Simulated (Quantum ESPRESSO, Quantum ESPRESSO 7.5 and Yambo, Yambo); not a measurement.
**Excitons of BaO2 (I4/mmm): kernels and approximations**

How far does the k mesh set the exciton binding of BaO2 (I4/mmm)?

Main program and level: Quantum ESPRESSO 7.5 and Yambo 5.3.0; LDA and many-body steps on it, plane waves.

## Step 1: Starting point

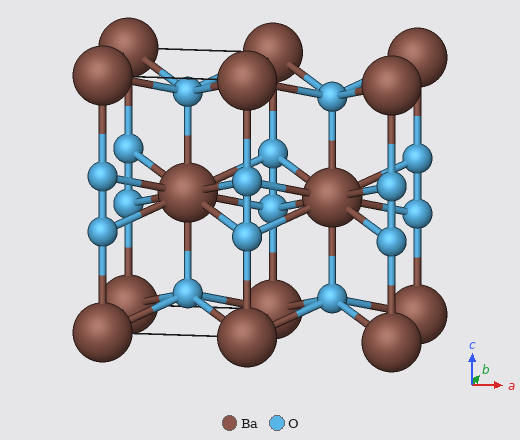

The starting structure, seen slightly off an axis (barium brown, oxygen blue). 2×1×1 cells are drawn. This picture shows the conventional cell, with its axes. Some periodic images of atoms are drawn too.

Geometry: measured (diffraction); atoms relaxed with LDA. The runs that relaxed it are not among those shown. Spin-orbit coupling is left out unless a step names it.

## Step 2: Empty states on the mesh, 4×4×4 mesh, 122 bands

This step: Quantum ESPRESSO 7.5; DFT, LDA, plane waves, norm-conserving pseudopotentials.

The sums over transitions need many empty states on a uniform mesh; this step solves for them.

Contents of pw.in:

```
&control
  calculation = 'nscf'
  prefix = 'x'
  outdir = 'o'
  pseudo_dir = 'pseudo'
/
&system
  ibrav = 0
  nat = 3
  ntyp = 2
  ecutwfc = 72.0
  nbnd = 122
  force_symmorphic = .true.
/
&electrons
  conv_thr = 1e-9
  electron_maxstep = 80
  diago_full_acc = .true.
  diago_thr_init = 5e-6
/
ATOMIC_SPECIES
  Ba 137.33 Ba.upf
  O 15.999 O.upf
CELL_PARAMETERS angstrom
  -1.9008000000 1.9008000000 3.3893000000
  1.9008000000 -1.9008000000 3.3893000000
  1.9008000000 1.9008000000 -3.3893000000
ATOMIC_POSITIONS crystal
  Ba 0.0000000000 0.0000000000 0.0000000000
  O 0.3922959898 0.3922959898 0.0000000000
  O 0.6077040102 0.6077040102 0.0000000000
K_POINTS automatic
  4 4 4 0 0 0
```

Launch:

```console
$ OMP_NUM_THREADS=1 mpirun -n 4 pw.x -nk 4 -in pw.in > pw.out
```

What it wrote:

```text
Program PWSCF v.7.5 starts

     This program is part of the open-source Quantum ESPRESSO suite
     for quantum simulation of materials; please cite
         "P. Giannozzi et al., J. Phys.:Condens. Matter 21 395502 (2009);
         "P. Giannozzi et al., J. Phys.:Condens. Matter 29 465901 (2017);
         "P. Giannozzi et al., J. Chem. Phys. 152 154105 (2020);
     in publications or presentations arising from this work. More details at

     Atomic positions and unit cell read from directory:
     o/x.save/

     Message from routine setup:
[...]
k =-0.5690-0.5690 0.0000 (  3426 PWs)   bands (ev):

[...]
68.5806  69.0829  70.2867  70.4005  70.9319  70.9439  71.1556  73.5677
     [... 4 further rows ...]
    92.9493  93.0240  93.6563  94.0827  94.2284  94.6806  95.1233  96.0815
    96.2957  97.3236

          k = 0.2845 0.0000 0.1595 (  3403 PWs)   bands (ev):

     [... further k-points ...]

     highest occupied, lowest unoccupied level (ev):     8.6013   10.5066

     XML data file, pseudopotentials, collected wavefunctions

=------------------------------------------------------------------------------=
   JOB DONE.
=------------------------------------------------------------------------------=
```

It took 16 s on 4 MPI ranks of Intel Xeon Platinum 8259CL at 2.50GHz (Skylake/Cascade Lake), shared host; peak memory 0.37 GiB; 62 s of CPU time.

Numbers from this step:

```
gap                                                           : 1.905 eV
k of the valence top                                          : -0.5, -0.5, -0.5
k of the conduction bottom                                    : -0.5, -0.5, -0.5
least direct gap                                              : 1.905 eV
k points computed                                             : 13
lowest point of the top converged band, above the valence top : 86.8358 eV
```

On this mesh the gap is 1.905 eV.

The density comes from a self-consistent run that is not shown.

## Step 3: Conversion and set-up

This step: Yambo 5.3.0; conversion and set-up on LDA, plane waves, norm-conserving pseudopotentials.

The states are converted to the many-body program's format and the q mesh is built.

Launch:

```console
$ (cd o/x.save; p2y > p2y.log; mv SAVE ../..); yambo > setup.log
```

What it wrote:

```text
 Yambo, version 5.3.0

 [02] CORE Variables Setup
 =========================

  [02.01] Unit cells
  ==================

  Cell kind             :  Unknown
  Atoms in the cell     :  Ba  O
  number of Ba atoms    :  1
  number of O  atoms    :  2

  List of atomic masses
  Mass of Ba    :  137.3300
  Mass of O     :  15.99900

  List of atomic coordinates    : [cc]
  Ba1       :  0.000000  0.000000  0.000000  order 1
  O1       :  0.33155E-16  0.33155E-16   5.0252      order 2
  O2       : -0.19374E-15 -0.19374E-15   7.7845      order 3

[...]
Q [ 1]         [rlu]:  0.000000  0.000000  0.000000
 Q [ 2]         [rlu]: -0.79743E-17  0.14230E-16  0.25000
 Q [ 3]         [rlu]:  0.15949E-16 -0.28460E-16 -0.50000
[...]
Q [ 8]         [rlu]:  0.250000  0.250000  0.250000
 Q [ 9]         [rlu]:  0.250000  0.250000 -0.250000
 Q [10]         [rlu]:  0.250000  0.500000 -0.500000
 Q [11]         [rlu]:  0.250000 -0.250000  0.250000
 Q [12]         [rlu]:  0.250000  0.750000 -0.500000
 Q [13]         [rlu]:  0.500000  0.500000 -0.500000

  [03.01] X indexes
  =================

   [03.01.01] Sigma indexes
   ========================

 [06] Game Over & Game summary
```

## Step 4: Screening and self-energy, 4×4×4 mesh, 122 bands, screening to 163.3 eV

G0W0 replaces the xc potential by the self-energy, built once from these orbitals. Only a window of levels is corrected, while the sums run over the empty bands that the input names.

This step: G0W0 on LDA, plane waves, norm-conserving pseudopotentials.

Contents of gw1.in:

```
HF_and_locXC
gw0
dyson
ppa
em1d
rim_cut
RandQpts= 1000000
RandGvec= 1 RL
EXXRLvcs= 72 Ry
VXCRLvcs= 288 Ry
Chimod= "HARTREE"
% BndsRnXp
 1 | 122 |
%
NGsBlkXp= 12 Ry
% LongDrXp
 1 | 1 | 1 |
%
% GbndRnge
 1 | 122 |
%
DysSolver= "n"
ExtendOut
PPAPntXp= 27.21138 eV
% QPkrange
 1 | 13 | 10 | 14 |
%
```

Launch:

```console
$ OMP_NUM_THREADS=1 mpirun -n 4 yambo -F gw1.in -J gw1 -C gw1 > gw1.log
```

What it wrote:

```text
 Yambo, version 5.3.0

 [02] CORE Variables Setup
 =========================

  [... cell, symmetries and grids as in the set-up ...]

  [02.05] Energies & Occupations
  ==============================

  [X] === General ===
  [X] Electronic Temperature                        :  0.000000  0.000000 [eV K]
  [X] Bosonic    Temperature                        :  0.000000  0.000000 [eV K]
  [X] Finite Temperature mode                       : no
  [X] El. density                                   :  0.44914E+24 [cm-3]
[...]
Sc/G damping                                     :  0.100000 ev
   Sc bands terminator                              : no
   Sx RL components                                 :   3401

   QP @ state[ 1 ] K range                          :   1  13
   QP @ state[ 1 ] b range                          :  10  14
   GF energies kind                                 : Slater exchange(X)+Perdew & Wang(C)
   GF WF`s kind                                     : Slater exchange(X)+Perdew & Wang(C)
   Xs energies kind                                 : Slater exchange(X)+Perdew & Wang(C)
   Xs WF`s kind                                     : Slater exchange(X)+Perdew & Wang(C)

 [11] Game Over & Game summary
```

This step gave:

```yaml
g0w0_gap_on_the_mesh: 3.783 eV
starting_gap_on_the_mesh: 1.905 eV
k_of_the_valence_top: -0.5, -0.5, -0.5
k_of_the_conduction_bottom: -0.5, -0.5, -0.5
least_direct_g0w0_gap_on_the_computed_points: 3.783 eV
```

The gap on the mesh goes from 1.91 eV to 3.78 eV, a correction of +1.88 eV.

The gap opens by 1.878 eV; the next steps shift the empty bands rigidly by 1.878 eV.

## Step 5: Excitons

Light makes an electron and a hole together. The Bethe-Salpeter equation adds their screened attraction and their exchange, in a window of bands around the gap.

This step: Bethe-Salpeter equation on LDA with a scissors shift, plane waves, norm-conserving pseudopotentials.

Contents of bse3.in:

```
optics
bss
bse
em1s
dipoles
rim_cut
RandQpts= 1000000
RandGvec= 1 RL
Chimod= "HARTREE"
BSKmod= "SEX"
BSEmod= "resonant"
BSSmod= "d"
BSENGexx= 30 Ry
BSENGBlk= 6 Ry
% BSEQptR
 1 | 1 |
%
% BSEBands
 8 | 14 |
%
% BEnRange
 0 | 9 | eV
%
% BDmRange
 0.1 | 0.1 | eV
%
BEnSteps= 181
% BLongDir
 1 | 0 | 0 |
%
% BndsRnXs
 1 | 62 |
%
NGsBlkXs= 6 Ry
% LongDrXs
 1 | 1 | 1 |
%
% KfnQP_E
 1.878 | 1.0 | 1.0 |
%
WRbsWF
```

Launch:

```console
$ OMP_NUM_THREADS=1 mpirun -n 4 yambo -F bse3.in -J bse3 -C bse3 > bse3.log
```

What it wrote:

```text
 Yambo, version 5.3.0

 [02] CORE Variables Setup
 =========================

  [... cell, symmetries and grids as in the set-up ...]

  [02.05] Energies & Occupations
  ==============================

  [X] === General ===
  [X] Electronic Temperature                        :  0.000000  0.000000 [eV K]
  [X] Bosonic    Temperature                        :  0.000000  0.000000 [eV K]
  [X] Finite Temperature mode                       : no
  [X] El. density                                   :  0.44914E+24 [cm-3]
  [X] Fermi Level                                   :  8.601284 [eV]

  [X] === Gaps and Widths ===
  [X] Conduction Band Min                           :  1.905294 [eV]
  [X] Valence Band Max                              :  0.000000 [eV]
  [X] Filled Bands                                  :  11
  [X] Empty Bands                                   :   12  122
  [X] Direct Gap                                    :  1.905294 [eV]
  [X] Direct Gap localized at k                     :  13
  [X] Indirect Gap                                  :  1.905294 [eV]
  [X] Indirect Gap between kpts                     :  13  13
  [X] Last valence band width                       :  1.250957 [eV]
  [X] 1st conduction band width                     :  3.167096 [eV]

 [03] Transferred momenta grid and indexing
 ==========================================

 [BZ sampling] Q-grid is User defined and/or read from the database

 IBZ Q-points                                      :  13
 BZ  Q-points                                      :   64

 K/Q-points units:
 rlu = crystal or reduced units; cc = cartesian coordinates; iku = interal k-units

 Q [ 1]         [rlu]:  0.000000  0.000000  0.000000
 Q [ 2]         [rlu]: -0.79743E-17  0.14230E-16  0.25000
 Q [ 3]         [rlu]:  0.15949E-16 -0.28460E-16 -0.50000
 Q [ 4]         [rlu]:  0.36515E-16  0.25000     -0.36515E-16
 Q [ 5]         [rlu]:  0.36515E-16  0.25000      0.25000
 Q [ 6]         [rlu]:  0.96727E-16 -0.50000     -0.96727E-16
 Q [ 7]         [rlu]:  0.96727E-16 -0.50000      0.25000
 Q [ 8]         [rlu]:  0.250000  0.250000  0.250000
 Q [ 9]         [rlu]:  0.250000  0.250000 -0.250000
 Q [10]         [rlu]:  0.250000  0.500000 -0.500000
 Q [11]         [rlu]:  0.250000 -0.250000  0.250000
 Q [12]         [rlu]:  0.250000  0.750000 -0.500000
 Q [13]         [rlu]:  0.500000  0.500000 -0.500000

  [03.01] X + BSE indexes
  =======================

   [03.01.01] Sigma indexes
   ========================

 [04] Coloumb potential Random Integration (RIM)
 ===============================================

  [04.01] RIM initialization
  ==========================

  * Diagonal components only detected *

  8 x (sBL volume)        :  0.093802 [a.u.]
  sBZ random points       :  1000000
  Points outside the sBZ  :   7993163
  RL volume               :  0.750413 [a.u.]
  Integrated volume       :  0.751055 [a.u.]

  [04.02] RIM integrals
  =====================

  Gamma point sphere radius             :  0.082418 [a.u.]
  Points outside the sphere             :   800217
  [Int_sBZ(q=0) 1/q^2]*(Vol_sBZ)^(-1/3) =:  7.759138
                                 should be <:  7.795600

  Summary of Coulomb integrals for non-metallic bands |Q|[au] RIM/Bare

  Q [1] 0.100000E-4 0.995323 * Q [9] 0.245251 1.043437
  Q [4] 0.250691 1.067829 * Q [2] 0.309221 1.067486
  Q [7] 0.394672 1.028463 * Q [10] 0.427951 1.018125
  Q [11] 0.437305 1.026518 * Q [13] 0.490502 1.010817
  Q [6] 0.501382 1.018036 * Q [5] 0.504065 1.020861
  Q [12] 0.579836 1.010323 * Q [3] 0.618443 1.014978
  Q [8] 0.665297 1.011782

 [WARNING] [Xs] User bands 1-62 break level degeneracy

 [05] External/Internal QP corrections
 =====================================

 [QP_apply] Action to be applied: USER defined scissor

  [05.01]  QP corrections report
  ==============================

  [K+QP] === General ===
  [K+QP] Electronic Temperature                     :  0.000000  0.000000 [eV K]
  [K+QP] Bosonic    Temperature                     :  0.000000  0.000000 [eV K]
[...]
[K+QP] Valence Band Max                           :  0.000000 [eV]
  [K+QP] Filled Bands                               :  11
  [K+QP] Empty Bands                                :   12  122
  [K+QP] Direct Gap                                 :  3.783294 [eV]
  [K+QP] Direct Gap localized at k                  :  13
  [K+QP] Indirect Gap                               :  3.783294 [eV]
  [K+QP] Indirect Gap between kpts                  :  13  13
  [K+QP] Last valence band width                    :  1.250957 [eV]
  [K+QP] 1st conduction band width                  :  3.167096 [eV]

  [coarse-grid] Minimum Bare Gap        [ev]:  1.905294
  [coarse-grid] Minimum Gap Correction  [ev]:  1.878000

  Eqp @ K [ 1]
  -26.34048 -20.78210 -13.96511 -10.97297 -10.97297 -10.95533  -6.55424  -3.70825
  -3.708253 -1.195483 -1.195483  4.972648  6.240272  7.103274  8.891631  9.053202
    9.64449   9.64449  10.70319  17.82136  20.84090  20.84090  22.67961  22.67962
  Eqp @ K [ 2]
  -26.12463 -21.01987 -14.18103 -11.47794 -11.09676 -10.84347  -6.26416  -4.74362
  -3.560023 -1.821995 -0.304045  6.950390  7.593515  8.036732  8.340230  8.617983
    9.34789  10.84620  15.00488  16.50876  18.66682  18.79664  19.91203  20.92700
  Eqp @ K [ 3]
[...]
Eqp @ K [ 4]
[...]
Eqp @ K [ 5]
[...]
Eqp @ K [ 6]
[...]
Eqp @ K [ 7]
[...]
Eqp @ K [ 8]
[...]
Eqp @ K [ 9]
[...]
10.73723  12.62431  12.69640  14.27411  16.98220  19.09820  19.32986  20.07089
   -3.67400    -0.242644E-8   0.00000      3.78329      6.29166      7.58696      9.79746      10.4403
   10.52504  10.52504  12.67574  14.94390  14.94390  17.47709  17.74749  18.24547

 [06] Dipoles
 ============

  [06.01] Setup: observables and procedures
  =========================================

  [WARNING] [r,Vnl^pseudo] included in position and velocity dipoles.

  [WARNING] In case H contains other non local terms, these are neglected

 [07] Static Dielectric Matrix
 =============================

 [WR./bse3//ndb.em1s]------------------------------------------------------------
  Brillouin Zone Q/K grids (IBZ/BZ)                :   13   64   13   64
  RL vectors                                       :   5195 [WF]
  Coulomb cutoff potential                         : none
  Electronic Temperature                           :  0.000000 [K]
  Bosonic    Temperature                           :  0.000000 [K]
  Static diel. fun.  energies                      : Slater exchange(X)+Perdew & Wang(C)
  wavefunctions                                    : Slater exchange(X)+Perdew & Wang(C)
  Global Gauge                                     : length
  X matrix size                                    :   89
  X band range                                     :    1   62
  X e/h energy range                               : -1.000000 -1.000000 [eV]
  X Time ordering                                  : T
  X Hxc Kernel                                     : HARTREE
  X Drude frequency                                :  0.000000  0.000000
  X poles                                          :  100.0000 [o/o]
  RL vectors in the sum                            :   5195
  [r,Vnl] included                                 : yes
  Field direction                                  :  0.577350E-5  0.577350E-5  0.577350E-5
  BZ energy Double Grid                            : no
  BZ energy DbGd points                            : 0
  BZ Q point size factor                           : -1.000000
  X Optical Averaged directions                    : none

 [08] Bethe Salpeter Equation driver
 ===================================

  [08.01] Bethe Salpeter Equation @q1
  ===================================

   [08.01.01] Transition pre-analysis @q1
   ======================================

   [08.01.02] Transition Groups build-up @q1
   =========================================

   [BSK] Transition groups (total):  26
   [BSK] Size (resonant):   768
   [BSK]         (total):   768
   [BSK] N. of matrices :  1

   [08.01.03] Loading Dipoles @q1
   ==============================

   [08.01.04] Independent Particles properties @q1
   ===============================================

   ==========================================================

   [BSE] Exchange components :   919
   [BSE] Correlation components :    89   739

    [08.01.05.01] Screened interaction header I/O
    =============================================

    [08.01.05.02] Main kernel loop
    ==============================

    [08.01.05.03] Wave-Function Phases
    ==================================

    [BSE] WF phases found       :  64.42308 [o/o]

   [08.01.06] BSE solver(s) @q1
   ============================

   [08.01.07] Diago Solver @q1
   ===========================

 [11] Game Over & Game summary
```

Numbers from this step:

```
transitions in the window                                      : 768
direct gap of the transition levels                            : 3.783 eV
lowest state                                                   : 3.049 eV
first strong exciton (over a fiftieth of the strongest listed) : 3.885 eV
binding of the lowest state below the direct gap               : 0.7346 eV
Coulomb term of one mesh cell                                  : 0.7786 eV
```

The binding is 0.94 times the screened Coulomb term of one mesh cell (0.78 eV), so it is not shown settled.

The lowest state lies at 3.049 eV, 0.735 eV under the direct gap.

Lines within 3 meV are set at the lowest of them, and the highest group, which the list may cut short, is left out; lines within 3 meV are set at the lowest of them, and the highest group, which the list may cut short, is left out. Exciton lines, with heights relative to the strongest:

| position (eV) | lines merged | strength, relative |
| --- | --- | --- |
| 3.049 | 2 | 0.0 |
| 3.885 | 2 | 100 |
| 4.033 | 2 | 0.0 |
| 4.154 | 2 | 18 |
| 4.585 | 1 | 0.0 |
| 4.622 | 1 | 0.0 |
| 4.625 | 2 | 0.0 |
| 4.688 | 4 | 65 |
| 4.718 | 1 | 0.0 |
| 4.732 | 1 | 0.0 |
| 4.763 | 1 | 0.0 |
| 4.823 | 2 | 0.0 |

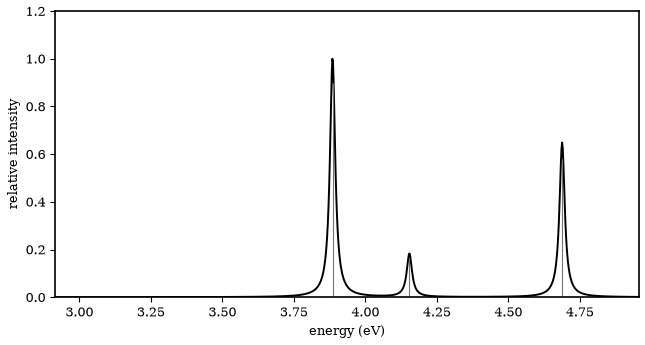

The exciton spectrum, broadened with Lorentzians of width 0.022 eV; bars mark the lines.

The ε₂ has structure finer than the step of the table below, so its rows give means over 0.5 eV, whole bins alone (the curve runs from 0 to 9 eV). Peaks (eV: height): BSE 6.20: 7.89, 6.80: 3.43, 7.20: 3.05; no electron-hole interaction 7.05: 2.57, 8.00: 8.16.

Field along x; broadening 0.1 eV; transition window only. Limits: finite bands, cutoff and mesh; no spin-orbit coupling; exciton not shown settled in the k mesh. The ε₂ by photon energy; means over each step:

| photon energy (eV) | BSE | no electron-hole interaction |
| --- | --- | --- |
| 0.5 | 0.00835 | 0.00557 |
| 1.0 | 0.0100 | 0.00642 |
| 1.5 | 0.0123 | 0.00750 |
| 2.0 | 0.0157 | 0.00891 |
| 2.5 | 0.0213 | 0.0108 |
| 3.0 | 0.0330 | 0.0136 |
| 3.5 | 0.0992 | 0.0179 |
| 4.0 | 0.392 | 0.0259 |
| 4.5 | 0.308 | 0.0537 |
| 5.0 | 0.593 | 0.209 |
| 5.5 | 0.629 | 0.739 |
| 6.0 | 3.96 | 0.360 |
| 6.5 | 3.10 | 0.304 |
| 7.0 | 2.56 | 1.51 |
| 7.5 | 1.17 | 1.56 |
| 8.0 | 0.795 | 4.84 |
| 8.5 | 0.656 | 2.04 |

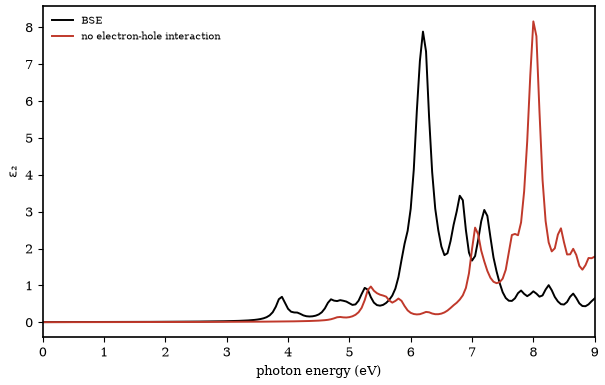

ε₂ against photon energy.

[end of part 1 of 4]

[Paths, hosts, dates, memory and timing lines, banners, echoed tables and standing remarks are left out of the program output.]

[Logs are printed without paths, hosts, clocks, repeated set-up lines and the standing remarks that a program may print on its own settings, such as how far it seeks lower states.]

[Runs of the session that timed out or met a known fault of the program may be left out.]

[Hosts, paths, dates, database ids (printed as entryN), source tags and the programs' standing remarks are cut or masked in the printed files.]
